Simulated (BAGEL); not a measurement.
# NOF (nitrosyl fluoride): B3LYP/6-31G(d) (density fitting with cc-pvqz-jkfit, spherical functions)

Aim: the energy change on altering one bond length of NOF (nitrosyl fluoride) at B3LYP/6-31G* (density fitting with cc-pvqz-jkfit, spherical functions), from 2 runs. 

The calculation is run with BAGEL 1.2.2.

4 further runs of the same task are left out: 1 that didn't finish, 3 set aside as unsound or not needed. Runs told in other sessions of the task aren't counted.

**Experimental background.**

NIST CCCBDB; in doubt, as an older value, an estimate or one at odds with other calculations quotes, for the gas: dipole moment 1.81 D.

The results are compared with them further down.

### 1 The system as given

NOF: 3 atoms, total charge 0, spin state singlet. SMILES: `O=NF`. Geometry: relaxed at PBE0-D4/def2-TZVP.

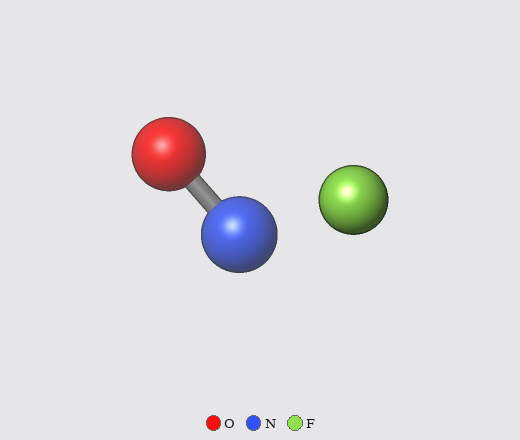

Viewed from a chosen angle; oxygen red, nitrogen blue, fluorine green.

### 2 The energy at B3LYP/6-31G(d) (density fitting with cc-pvqz-jkfit, spherical functions)

dft.json

```json
{ "bagel": [

{
  "title": "molecule",
  "basis": "6-31gs.json",
  "df_basis": "cc-pvqz-jkfit",
  "angstrom": "true",
  "geometry": [
    { "atom": "O", "xyz": [    0.868350,    0.242970,    0.504740 ] },
    { "atom": "N", "xyz": [    0.148930,   -0.482540,    0.029910 ] },
    { "atom": "F", "xyz": [   -1.017290,    0.239580,   -0.534650 ] }
  ]
},
{ "title": "ks", "xc_func": "b3lyp", "charge": 0 },
{ "title": "print", "file": "orbitals.molden", "orbitals": "true" }

]}
```

The basis set 6-31G* is read from a file made from the Basis Set Exchange's data (not shown).

The run is started by

```
$ BAGEL_NUM_THREADS=1 BAGEL dft.json > dft.out
```

The log of the run:

```text
* using 1 threads per process

  ===============================================================
  ===============================================================

  *** Geometry ***

  { "atom" : "O", "xyz" : [      1.640944,      0.459147,      0.953820 ] },
  { "atom" : "N", "xyz" : [      0.281437,     -0.911868,      0.056522 ] },
  { "atom" : "F", "xyz" : [     -1.922399,      0.452741,     -1.010342 ] },

  Number of auxiliary basis functions:      318

  Since a DF basis is specified, we compute 2- and 3-index integrals:
    o Being stored without compression. Storage requirement is 0.004 GB

  Number of basis functions:       42
  Number of electrons      :       24

    * METHOD: MOLECULE                             0.06

  *** Kohn-Sham DFT ***

    * Removing 3598 points whose weight is below 1.00e-10
    * Grid points: 41120

  === Nuclear Repulsion ===
    66.4729216950

       - DIIS with orbital gradients will be used.

  === KS iteration (b3lyp / 6-31gs.json) ===
      0       -215.22875504          0.19325677           0.07
      1       -214.48875675          0.23061889           0.05
      2       -205.95861873          0.30635873           0.05
      3       -226.46099983          0.14194517           0.04
      4       -227.07272756          0.14824014           0.05
      5       -229.66399278          0.01699417           0.04
      6       -229.69355845          0.00507360           0.04
      7       -229.69575580          0.00341719           0.04
      8       -229.69721724          0.00065617           0.05
      9       -229.69726567          0.00015393           0.05
     10       -229.69726855          0.00002301           0.04
     11       -229.69726865          0.00000556           0.04
     12       -229.69726866          0.00000140           0.05
     13       -229.69726866          0.00000068           0.05
     14       -229.69726866          0.00000026           0.05
     15       -229.69726866          0.00000017           0.05
     16       -229.69726866          0.00000004           0.04
     17       -229.69726866          0.00000001           0.04
    * SCF iteration converged.

    * Permanent dipole moment:
           (   -0.373224,     0.123168,    -0.192342) a.u.

    * METHOD: KS                                   0.94

    * METHOD: PRINT                                0.01

  ===============================================================
```

Run time: 1.1 s. Hardware: 1 thread of Arm Neoverse V1, shared host.

### 3 The distorted shape at the same level

input.json

```json
{ "bagel": [

{
  "title": "molecule",
  "basis": "6-31gs.json",
  "df_basis": "cc-pvqz-jkfit",
  "angstrom": "true",
  "geometry": [
    { "atom": "O", "xyz": [    1.801337,   -0.334733,    0.956393 ] },
    { "atom": "N", "xyz": [    1.081917,   -1.060243,    0.481563 ] },
    { "atom": "F", "xyz": [   -1.017290,    0.239580,   -0.534650 ] }
  ]
},
{
  "title": "ks",
  "xc_func": "b3lyp"
},
{
  "title": "print",
  "file": "orbitals.molden",
  "orbitals": "true"
}

]}
```

The basis set 6-31G* is read from a file made from the Basis Set Exchange's data (not shown).

The run is started by

```
$ BAGEL_NUM_THREADS=1 BAGEL input.json > input.out
```

The log of the run:

```text
* using 1 threads per process

  ===============================================================
  ===============================================================

  *** Geometry ***

  { "atom" : "O", "xyz" : [      3.404034,     -0.632554,      1.807321 ] },
  { "atom" : "N", "xyz" : [      2.044527,     -2.003569,      0.910022 ] },
  { "atom" : "F", "xyz" : [     -1.922399,      0.452741,     -1.010342 ] },

  Number of auxiliary basis functions:      318

  Since a DF basis is specified, we compute 2- and 3-index integrals:
    o Being stored without compression. Storage requirement is 0.004 GB

  Number of basis functions:       42
  Number of electrons      :       24

    * METHOD: MOLECULE                             0.06

  *** Kohn-Sham DFT ***

    * Removing 2684 points whose weight is below 1.00e-10
    * Grid points: 42034

  === Nuclear Repulsion ===
    50.5477780665

       - DIIS with orbital gradients will be used.

  === KS iteration (b3lyp / 6-31gs.json) ===
      0       -213.09659325          0.17735752           0.08
      1       -198.47959066          0.27751897           0.05
      2       -211.35062615          0.20337901           0.04
      3       -228.68374999          0.07800439           0.05
      4       -229.05639208          0.05530863           0.05
      5       -223.66542493          0.09509354           0.04
      6       -229.51153597          0.01590666           0.04
      7       -225.37103210          0.13149512           0.05
      8       -229.50205336          0.02456547           0.05
      9       -229.59633929          0.00067882           0.05
     10       -229.59663550          0.00031829           0.05
     11       -229.59667962          0.00046535           0.05
     12       -229.59675026          0.00010415           0.04
     13       -229.59678112          0.00004111           0.04
     14       -229.59678296          0.00002745           0.04
     15       -229.59678307          0.00001961           0.05
     16       -229.59678317          0.00000966           0.05
     17       -229.59678319          0.00000156           0.05
     18       -229.59678319          0.00000050           0.05
     19       -229.59678319          0.00000046           0.05
     20       -229.59678319          0.00000016           0.05
     21       -229.59678319          0.00000010           0.05
     22       -229.59678319          0.00000008           0.05
     23       -229.59678319          0.00000017           0.05
     24       -229.59678319          0.00000002           0.05
     25       -229.59678319          0.00000002           0.04
     26       -229.59678319          0.00000001           0.05
    * SCF iteration converged.

    * Permanent dipole moment:
           (   -1.796864,     0.709528,    -0.913419) a.u.

    * METHOD: KS                                   1.38

    * METHOD: PRINT                                0.01

  ===============================================================
```

Run time: 1.6 s. Hardware: 1 thread of Arm Neoverse V1, shared host.

### 4 Summary of results

Level: B3LYP/6-31G* (density fitting with cc-pvqz-jkfit, spherical functions).

| quantity | value |
| --- | --- |
| first shape: total energy | -229.69727 Eh |
| first shape: dipole moment | 1.11 D |
| first shape: HOMO energy | -9.02 eV |
| first shape: LUMO energy | -3.14 eV |
| first shape: HOMO–LUMO gap | 5.88 eV |
| distorted shape: total energy | -229.59678 Eh |
| distorted shape: dipole moment | 5.43 D |
| distorted shape: HOMO energy | -7.22 eV |
| distorted shape: LUMO energy | -5.27 eV |
| distorted shape: HOMO–LUMO gap | 1.95 eV |
| energy change with the N2–F3 bond stretched from 1.483 to 2.670 Å | 2.734 eV |

What this shows: One bond (distorted shape) is far stretched, which a spin-restricted single reference describes badly; a broken-symmetry solution may lie lower. With the N2–F3 bond stretched from 1.483 to 2.670 Å the energy rises by 2.73 eV (63 kcal/mol). The first shape isn't relaxed at this level, so the change isn't measured from a minimum. A restricted reference can't describe the breaking bond well at this length. Experiment gives 1.81 D for the dipole moment (NIST CCCBDB; in doubt, as an older value, an estimate or one at odds with other calculations), so the computed value is 0.70 D (39 %) too low.
